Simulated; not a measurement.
Geometry relaxation of C3H3FSZn

C3H3FSZn, computed with RKS PBE0-D4/def2-TZVP.

The geometry: GFN2-xTB start. Figures and captions count atoms from 1; the log counts them from 0 in places.

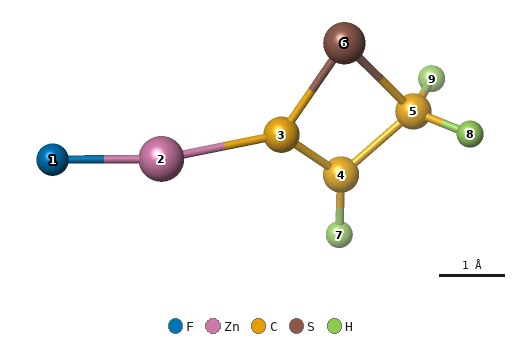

Figure 1. The structure as given in the input (ball-and-stick view, seen at a tilt; atoms are numbered from 1 in the order of the input). Sticks mark near contacts.

### Summary

| quantity | value |
| --- | --- |
| outcome | converged |
| total energy | −65117.4768 eV |
| mean-field energy | −65117.2779 eV |
| dispersion energy | −0.1989 eV |
| SCF solution under orbital rotations | stable |
| largest force (length of the vector) at the end | 0.005 eV/Å |
| dipole moment | 3.22 D |
| hardware | 4 threads of Arm Neoverse V2, 23 GiB of memory available, shared host |
| wall time | 44 s (CPU time 2.8 min) |
| peak memory | 0.77 GiB |

### The input
```yaml
crystal:
  periodic: [false, false, false]
  atoms:
    - {symbol: F, position_ang: [3.101290, -2.819290, -0.365740]}
    - {symbol: Zn, position_ang: [1.963030, -1.552090, -0.347460]}
    - {symbol: C, position_ang: [0.535870, -0.268040, 0.031550]}
    - {symbol: C, position_ang: [-0.589690, 0.094480, -0.592630]}
    - {symbol: C, position_ang: [-1.125440, 1.079920, 0.395470]}
    - {symbol: S, position_ang: [0.345720, 0.769440, 1.463370]}
    - {symbol: H, position_ang: [-1.010900, -0.213410, -1.531960]}
    - {symbol: H, position_ang: [-1.168890, 2.111820, 0.057470]}
    - {symbol: H, position_ang: [-2.050990, 0.797170, 0.889930]}
basis:
  gaussian: {orbitals: def2-TZVP}
hamiltonian: {xc: pbe0, dispersion: d4}
relax: {f_tol: 0.005, max_steps: 150}
```

Command:
```bash
dft run in.yaml --threads 4 --pin off --events-out ev --progress --plain --max-ram 10444MiB
```

### The program's output
```
Functional definition: PBE0
  name "PBE0"
  cite "Adamo & Barone, J. Chem. Phys. 110, 6158 (1999) doi:10.1063/1.478522"
  cite "Perdew, Burke & Ernzerhof, Phys. Rev. Lett. 77, 3865 (1996) doi:10.1103/PhysRevLett.77.3865"
  parent pbe
  parameter a = 0.25
  parameter kappa = 0.804
  parameter beta = 0.06672455060314922
  exchange = (1 - a)*pbe_x(kappa = kappa, mu = beta*pi^2/3) + a*exact_x
  correlation = pbe_c(beta = beta)
1640 factors; their error is unknown
mean field evaluation 1: about -65102.8696 eV, gradient 8.5e1 eV
mean field evaluation 2: about -65060.1361 eV, gradient 1.7e2 eV
mean field evaluation 4: about -65116.8806 eV, gradient 1.2e1 eV
mean field evaluation 8: about -65117.0619 eV, gradient 3.0e-1 eV
mean field evaluation 16: about -65117.1724 eV, gradient 5.6e-3 eV
mean field -65117.17238387 eV, -2393.0119471024 hartree, gradient 1.5e-5 eV, S^2 0.000000; 0 other end points of the search recorded, 0 dependent functions left out
the calculation of the forces begins
reference -65117.17242084 eV, -2393.0119484609 hartree; 38, 38 occupied and 189, 189 virtual orbitals, 1640 factors
relax step   1: F+E_penalty+E_count = -65117.37125444 eV  Δ(F+E_penalty+E_count) = +0.000e0 eV  max|allowed force component| = 1.586e0 eV/Å  Δτ_max = 0.0000 Å  (32 SCF iters, accepted)
these checks for a lower state are left out or cut short: starts, cluster_reference, orbital_swaps, neighbouring_geometries, increment
1640 factors; their error is unknown
mean field -65117.25514301 eV, -2393.0149884448 hartree, gradient 2.5e-5 eV, S^2 0.000000; 0 other end points of the search recorded, 0 dependent functions left out
the calculation of the forces begins
reference -65117.25518002 eV, -2393.0149898050 hartree; 38, 38 occupied and 189, 189 virtual orbitals, 1640 factors
relax step   2: F+E_penalty+E_count = -65117.45388537 eV  Δ(F+E_penalty+E_count) = -8.263e-2 eV  max|allowed force component| = 6.871e-1 eV/Å  Δτ_max = 0.0769 Å  (34 SCF iters, accepted)
these checks for a lower state are left out or cut short: starts, cluster_reference, orbital_swaps, neighbouring_geometries, increment
1640 factors; their error is unknown
mean field evaluation 32: about -65117.2700 eV, gradient 8.9e-4 eV
mean field -65117.27002927 eV, -2393.0155355048 hartree, gradient 1.7e-5 eV, S^2 0.000000; 0 other end points of the search recorded, 0 dependent functions left out
the calculation of the forces begins
reference -65117.27006600 eV, -2393.0155368545 hartree; 38, 38 occupied and 189, 189 virtual orbitals, 1640 factors
relax step   3: F+E_penalty+E_count = -65117.46908345 eV  Δ(F+E_penalty+E_count) = -1.520e-2 eV  max|allowed force component| = 4.656e-1 eV/Å  Δτ_max = 0.1435 Å  (34 SCF iters, accepted)
these checks for a lower state are left out or cut short: starts, cluster_reference, orbital_swaps, neighbouring_geometries, increment
1640 factors; their error is unknown
mean field -65117.27493021 eV, -2393.0157156110 hartree, gradient 1.9e-5 eV, S^2 0.000000; 0 other end points of the search recorded, 0 dependent functions left out
the calculation of the forces begins
reference -65117.27496703 eV, -2393.0157169643 hartree; 38, 38 occupied and 189, 189 virtual orbitals, 1640 factors
relax step   4: F+E_penalty+E_count = -65117.47390020 eV  Δ(F+E_penalty+E_count) = -4.817e-3 eV  max|allowed force component| = 1.090e-1 eV/Å  Δτ_max = 0.0310 Å  (34 SCF iters, accepted)
these checks for a lower state are left out or cut short: starts, cluster_reference, orbital_swaps, neighbouring_geometries, increment
1640 factors; their error is unknown
mean field -65117.27714333 eV, -2393.0157969417 hartree, gradient 1.9e-5 eV, S^2 0.000000; 0 other end points of the search recorded, 0 dependent functions left out
the calculation of the forces begins
reference -65117.27718020 eV, -2393.0157982967 hartree; 38, 38 occupied and 189, 189 virtual orbitals, 1640 factors
relax step   5: F+E_penalty+E_count = -65117.47608238 eV  Δ(F+E_penalty+E_count) = -2.182e-3 eV  max|allowed force component| = 7.521e-2 eV/Å  Δτ_max = 0.0213 Å  (34 SCF iters, accepted)
these checks for a lower state are left out or cut short: starts, cluster_reference, orbital_swaps, neighbouring_geometries, increment
1640 factors; their error is unknown
mean field -65117.27771770 eV, -2393.0158180492 hartree, gradient 1.9e-5 eV, S^2 0.000000; 0 other end points of the search recorded, 0 dependent functions left out
the calculation of the forces begins
reference -65117.27775454 eV, -2393.0158194032 hartree; 38, 38 occupied and 189, 189 virtual orbitals, 1640 factors
relax step   6: F+E_penalty+E_count = -65117.47668214 eV  Δ(F+E_penalty+E_count) = -5.998e-4 eV  max|allowed force component| = 2.000e-2 eV/Å  Δτ_max = 0.0135 Å  (35 SCF iters, accepted)
these checks for a lower state are left out or cut short: starts, cluster_reference, orbital_swaps, neighbouring_geometries, increment
1640 factors; their error is unknown
mean field -65117.27778084 eV, -2393.0158203695 hartree, gradient 1.9e-5 eV, S^2 0.000000; 0 other end points of the search recorded, 0 dependent functions left out
the calculation of the forces begins
reference -65117.27781768 eV, -2393.0158217234 hartree; 38, 38 occupied and 189, 189 virtual orbitals, 1640 factors
relax step   7: F+E_penalty+E_count = -65117.47674137 eV  Δ(F+E_penalty+E_count) = -5.924e-5 eV  max|allowed force component| = 1.290e-2 eV/Å  Δτ_max = 0.0043 Å  (36 SCF iters, accepted)
these checks for a lower state are left out or cut short: starts, cluster_reference, orbital_swaps, neighbouring_geometries, increment
1640 factors; their error is unknown
mean field evaluation 64: about -65117.1676 eV, gradient 5.8e-1 eV
mean field -65117.27783662 eV, -2393.0158224195 hartree, gradient 1.9e-5 eV, S^2 0.000000; 0 other end points of the search recorded, 0 dependent functions left out
the calculation of the forces begins
reference -65117.27787345 eV, -2393.0158237731 hartree; 38, 38 occupied and 189, 189 virtual orbitals, 1640 factors
relax step   8: F+E_penalty+E_count = -65117.47678499 eV  Δ(F+E_penalty+E_count) = -4.361e-5 eV  max|allowed force component| = 6.881e-3 eV/Å  Δτ_max = 0.0068 Å  (36 SCF iters, accepted)
these checks for a lower state are left out or cut short: starts, cluster_reference, orbital_swaps, neighbouring_geometries, increment
1640 factors; their error is unknown
mean field -65117.27784538 eV, -2393.0158227416 hartree, gradient 1.9e-5 eV, S^2 0.000000; 0 other end points of the search recorded, 0 dependent functions left out
the calculation of the forces begins
reference -65117.27788221 eV, -2393.0158240951 hartree; 38, 38 occupied and 189, 189 virtual orbitals, 1640 factors
relax step   9: F+E_penalty+E_count = -65117.47678973 eV  Δ(F+E_penalty+E_count) = -4.746e-6 eV  max|allowed force component| = 3.766e-3 eV/Å  Δτ_max = 0.0015 Å  (36 SCF iters, accepted)
1640 factors; their error is unknown
mean field evaluation 96: about -65117.2778 eV, gradient 5.2e-2 eV
```

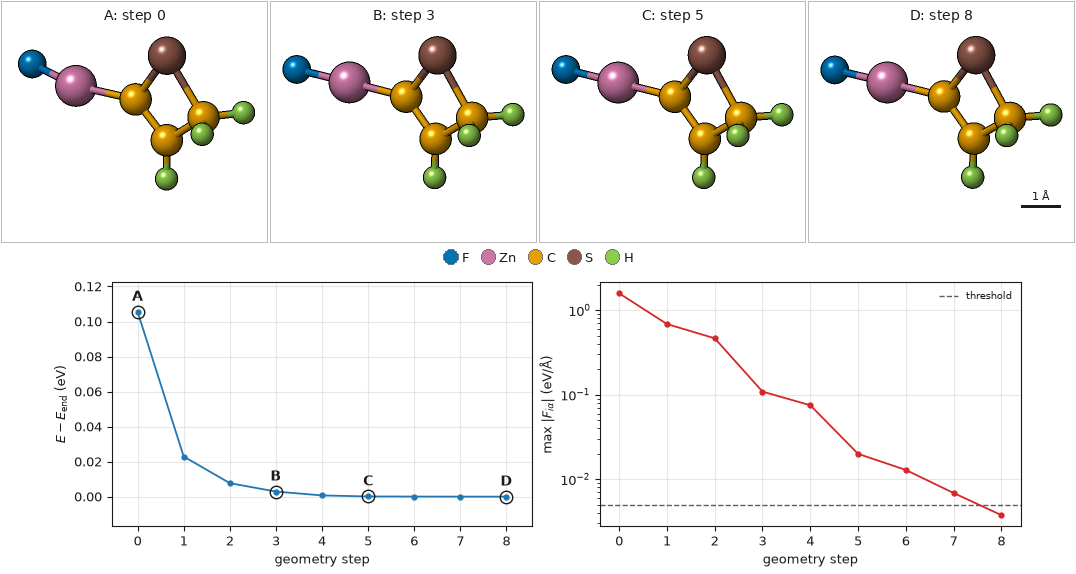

Figure 2. Frames of the relaxation (ball-and-stick view, seen at a tilt) above the curves, on which the letters mark them (the first geometry is step 0 here and step 1 in the log).

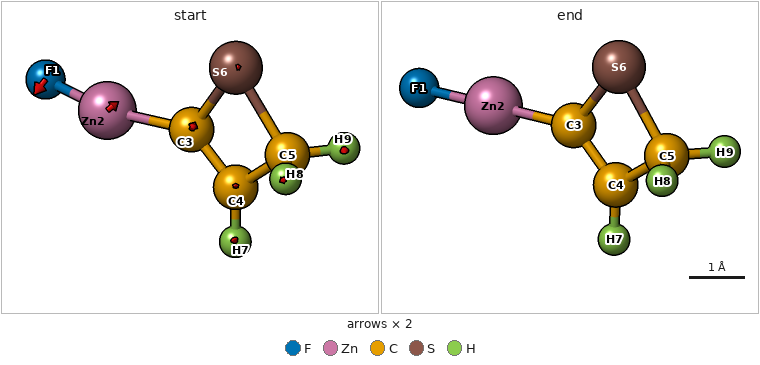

Figure 3. Before (left) and after (right) the relaxation, at one scale (ball-and-stick view, seen at a tilt). The red arrows give the displacements, magnified 2 times. Over 8 geometry steps the energy falls by 0.106 eV. The largest force component goes from 1.6 to 0.0038 eV/Å. F1 moves most after the best rigid fit: 0.20 Å. Largest moves by element: F 0.20 Å, Zn 0.14 Å, C 0.10 Å, H 0.09 Å, S 0.06 Å. Distances before and after: Zn2–C3 1.957 → 1.891 Å, F1–Zn2 1.703 → 1.747 Å, C4–H7 1.075 → 1.084 Å, C3–C4 1.337 → 1.345 Å. Among the angles that change: F1–Zn2–C3 167.8° → 179.6°. (Atoms are counted from 1 in the order of the input.)

```
mean field -65117.27784538 eV, -2393.0158227416 hartree, gradient 1.9e-5 eV, S^2 0.000000; 1 other end points of the search recorded, 0 dependent functions left out
the calculation of the forces begins
reference -65117.27788221 eV, -2393.0158240951 hartree; 38, 38 occupied and 189, 189 virtual orbitals, 1640 factors
Total energy: -65117.47682656 eV, -2393.0231351652 hartree
Atom 0 at     3.152288    -2.752070    -0.547643 Å, force     0.001521    -0.002117    -0.000313 eV/Å
Atom 1 at     1.893538    -1.584889    -0.225446 Å, force    -0.000911     0.001494    -0.000877 eV/Å
Atom 2 at     0.525851    -0.323901     0.111772 Å, force    -0.000125     0.002709     0.003751 eV/Å
Atom 3 at    -0.575348     0.065181    -0.555119 Å, force     0.000787    -0.002783    -0.003766 eV/Å
Atom 4 at    -1.118856     1.098658     0.376430 Å, force    -0.003284     0.000992     0.000335 eV/Å
Atom 5 at     0.300532     0.772552     1.498197 Å, force     0.001495    -0.001196     0.000195 eV/Å
Atom 6 at    -0.977905    -0.264525    -1.505976 Å, force    -0.000284     0.000362     0.000728 eV/Å
Atom 7 at    -1.123102     2.124689     0.003312 Å, force     0.000644     0.000250    -0.000094 eV/Å
Atom 8 at    -2.076999     0.864305     0.844473 Å, force     0.000156     0.000290     0.000040 eV/Å
Dipole moment:    -0.564439     0.329474    -0.145908 e Å
```

### Trajectory as extended XYZ (Å, eV, eV/Å), 9 frames, from step=1 to step=9
```
9
Properties=species:S:1:pos:R:3:forces:R:3 step=1 energy=-65117.37125
F     3.1013   -2.8193   -0.3657    0.9087  -0.8521  -0.2045
Zn    1.9630   -1.5521   -0.3475   -1.5857   1.3343   0.5440
C     0.5359   -0.2680    0.0316    1.1477  -0.7760  -0.3012
C    -0.5897    0.0945   -0.5926   -0.0791   0.2800   0.3282
C    -1.1254    1.0799    0.3955    0.0506  -0.0526   0.0066
S     0.3457    0.7694    1.4634   -0.1309  -0.0051  -0.1492
H    -1.0109   -0.2134   -1.5320   -0.1163  -0.0976  -0.2708
H    -1.1689    2.1118    0.0575   -0.0405   0.1690  -0.0326
H    -2.0510    0.7972    0.8899   -0.1543   0.0000   0.0794
9
Properties=species:S:1:pos:R:3:forces:R:3 step=2 energy=-65117.45389
F     3.1307   -2.8047   -0.4353    0.3394  -0.2726  -0.1306
Zn    1.9301   -1.5681   -0.2860   -0.6871   0.5313   0.2708
C     0.5387   -0.2877    0.0533    0.4967  -0.3550  -0.1571
C    -0.5819    0.0885   -0.5822   -0.0816   0.0986   0.1254
C    -1.1271    1.0873    0.3895    0.1189  -0.0170  -0.0208
S     0.3349    0.7730    1.4662   -0.0932   0.0215  -0.0065
H    -1.0004   -0.2261   -1.5278   -0.0313  -0.0439  -0.0836
H    -1.1624    2.1204    0.0422   -0.0254   0.0436  -0.0097
H    -2.0627    0.8174    0.8801   -0.0362  -0.0063   0.0122
9
Properties=species:S:1:pos:R:3:forces:R:3 step=3 energy=-65117.46908
F     3.1694   -2.7447   -0.5597   -0.3250   0.2755   0.1140
Zn    1.8850   -1.5850   -0.2090    0.4656  -0.3961  -0.1960
C     0.5242   -0.3285    0.1097   -0.2309   0.0728   0.0903
C    -0.5821    0.0578   -0.5522    0.0623   0.0942  -0.0561
C    -1.1168    1.1032    0.3749   -0.0336  -0.0991   0.0310
S     0.2981    0.7591    1.5018   -0.0210   0.0890  -0.0375
H    -0.9856   -0.2676   -1.5058    0.0181   0.0053   0.0464
H    -1.1133    2.1299   -0.0017    0.0240  -0.0687   0.0246
H    -2.0789    0.8758    0.8420    0.0406   0.0271  -0.0167
9
Properties=species:S:1:pos:R:3:forces:R:3 step=4 energy=-65117.47390
F     3.1571   -2.7572   -0.5369   -0.0964   0.0847   0.0246
Zn    1.8891   -1.5897   -0.2221    0.1081  -0.1026  -0.0389
C     0.5204   -0.3297    0.1084    0.0503   0.1079  -0.0541
C    -0.5725    0.0740   -0.5638   -0.0943  -0.0985   0.0969
C    -1.1210    1.0969    0.3786    0.1090   0.0885  -0.0705
S     0.3140    0.7807    1.4863   -0.0880  -0.0647   0.0403
H    -0.9785   -0.2534   -1.5141    0.0028  -0.0029   0.0059
H    -1.1342    2.1250    0.0107   -0.0239   0.0024   0.0046
H    -2.0743    0.8533    0.8529    0.0324  -0.0148  -0.0089
9
Properties=species:S:1:pos:R:3:forces:R:3 step=5 energy=-65117.47608
F     3.1508   -2.7629   -0.5244    0.0320  -0.0200  -0.0217
Zn    1.8996   -1.5810   -0.2363   -0.0752   0.0532   0.0361
C     0.5305   -0.3151    0.0966    0.0227  -0.0597   0.0027
C    -0.5782    0.0688   -0.5607    0.0276   0.0494   0.0096
C    -1.1200    1.0977    0.3782    0.0093  -0.0490   0.0246
S     0.3060    0.7690    1.4930   -0.0018   0.0232  -0.0320
H    -0.9853   -0.2583   -1.5100   -0.0026  -0.0052  -0.0123
H    -1.1303    2.1259    0.0119    0.0044   0.0017  -0.0068
H    -2.0732    0.8558    0.8515   -0.0164   0.0063   0.0000
9
Properties=species:S:1:pos:R:3:forces:R:3 step=6 energy=-65117.47668
F     3.1535   -2.7566   -0.5360   -0.0188   0.0188   0.0006
Zn    1.8944   -1.5842   -0.2283    0.0177  -0.0200  -0.0052
C     0.5271   -0.3214    0.1039   -0.0053   0.0034   0.0049
C    -0.5766    0.0678   -0.5588    0.0028   0.0081   0.0099
C    -1.1194    1.0983    0.3775    0.0180  -0.0145   0.0020
S     0.3053    0.7712    1.4940   -0.0155   0.0050  -0.0103
H    -0.9820   -0.2599   -1.5092    0.0007  -0.0018   0.0003
H    -1.1275    2.1256    0.0080    0.0003  -0.0016  -0.0007
H    -2.0748    0.8593    0.8488    0.0001   0.0026  -0.0014
9
Properties=species:S:1:pos:R:3:forces:R:3 step=7 energy=-65117.47674
F     3.1532   -2.7547   -0.5399   -0.0108   0.0098   0.0005
Zn    1.8938   -1.5848   -0.2270    0.0129  -0.0128  -0.0056
C     0.5265   -0.3226    0.1065   -0.0040   0.0070   0.0066
C    -0.5762    0.0671   -0.5577   -0.0003   0.0010   0.0027
C    -1.1191    1.0984    0.3772    0.0115  -0.0069   0.0003
S     0.3040    0.7717    1.4951   -0.0103   0.0017  -0.0048
H    -0.9807   -0.2612   -1.5082    0.0003  -0.0010   0.0013
H    -1.1261    2.1253    0.0065    0.0002  -0.0004  -0.0004
H    -2.0754    0.8608    0.8474    0.0005   0.0017  -0.0005
9
Properties=species:S:1:pos:R:3:forces:R:3 step=8 energy=-65117.47678
F     3.1526   -2.7522   -0.5462    0.0016  -0.0027  -0.0004
Zn    1.8934   -1.5851   -0.2255    0.0005   0.0009  -0.0025
C     0.5259   -0.3238    0.1107   -0.0009   0.0048   0.0069
C    -0.5755    0.0656   -0.5556    0.0001  -0.0040  -0.0059
C    -1.1188    1.0986    0.3766   -0.0023   0.0008   0.0004
S     0.3013    0.7724    1.4975    0.0005  -0.0014   0.0003
H    -0.9785   -0.2638   -1.5064   -0.0003   0.0003   0.0014
H    -1.1237    2.1248    0.0039    0.0007   0.0005  -0.0002
H    -2.0766    0.8636    0.8450    0.0001   0.0007   0.0001
9
Properties=species:S:1:pos:R:3:forces:R:3 step=9 energy=-65117.47679
F     3.1523   -2.7521   -0.5476    0.0015  -0.0021  -0.0003
Zn    1.8935   -1.5849   -0.2254   -0.0009   0.0015  -0.0009
C     0.5259   -0.3239    0.1118   -0.0001   0.0027   0.0038
C    -0.5753    0.0652   -0.5551    0.0008  -0.0028  -0.0038
C    -1.1189    1.0987    0.3764   -0.0033   0.0010   0.0003
S     0.3005    0.7726    1.4982    0.0015  -0.0012   0.0002
H    -0.9779   -0.2645   -1.5060   -0.0003   0.0004   0.0007
H    -1.1231    2.1247    0.0033    0.0006   0.0003  -0.0001
H    -2.0770    0.8643    0.8445    0.0002   0.0003   0.0000
```

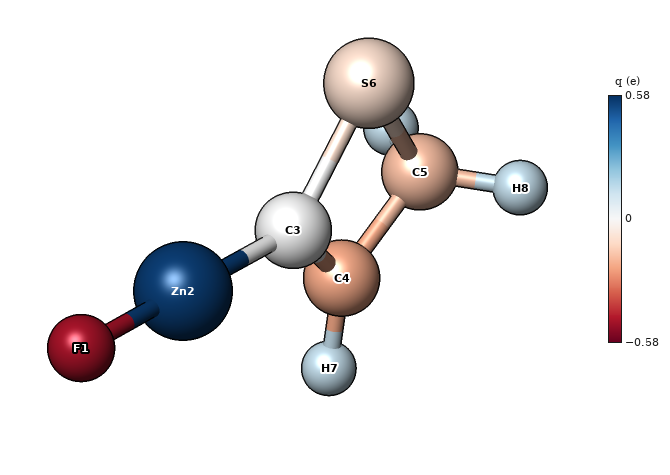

Figure 4. Mulliken charges, as the colour of each atom (ball-and-stick view, seen at a tilt; atoms are numbered from 1 in the order of the input; Mulliken charges depend strongly on the basis). By element: F −0.48, Zn +0.55, C −0.22 to 0.00, S −0.10 and H +0.14 e.
